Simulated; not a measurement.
# Reflectivity of Y

Y in the hexagonal space group P6₃/mmc, with a = 3.647 Å and c = 5.731 Å. The run used r²SCAN, from independent transitions between the bands, on a mesh of 15 × 15 × 7 k-points. The carriers enter as a Drude term with a damping of 0.05 eV, which is set by hand. The field points across the optic axis.

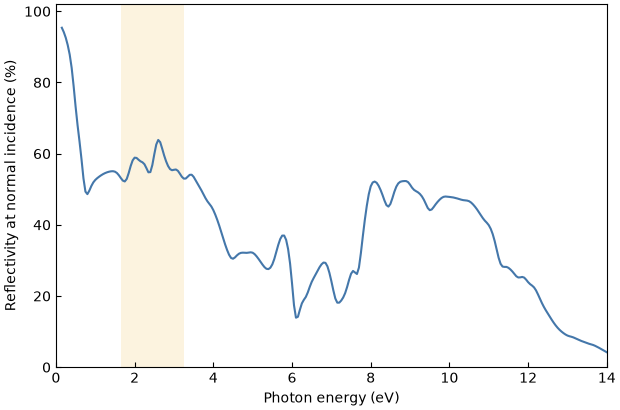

At 0.5 eV the metal reflects 73 % of the light. Within the visible range (shaded) the value runs between 52 and 64 %. The carriers alone would have a plasma energy of 3.2 eV; transitions between bands shape the curve as well.

Local fields are left out.

Values given without a source come from calculations.

Cost of the run (SCF and optical response, r2SCAN, Y, 2 atoms, k-mesh 10×10×6, cutoff 500 eV, dense mesh 15×15×7): 58 s of wall time on 4 threads of Arm Neoverse V1, shared host.
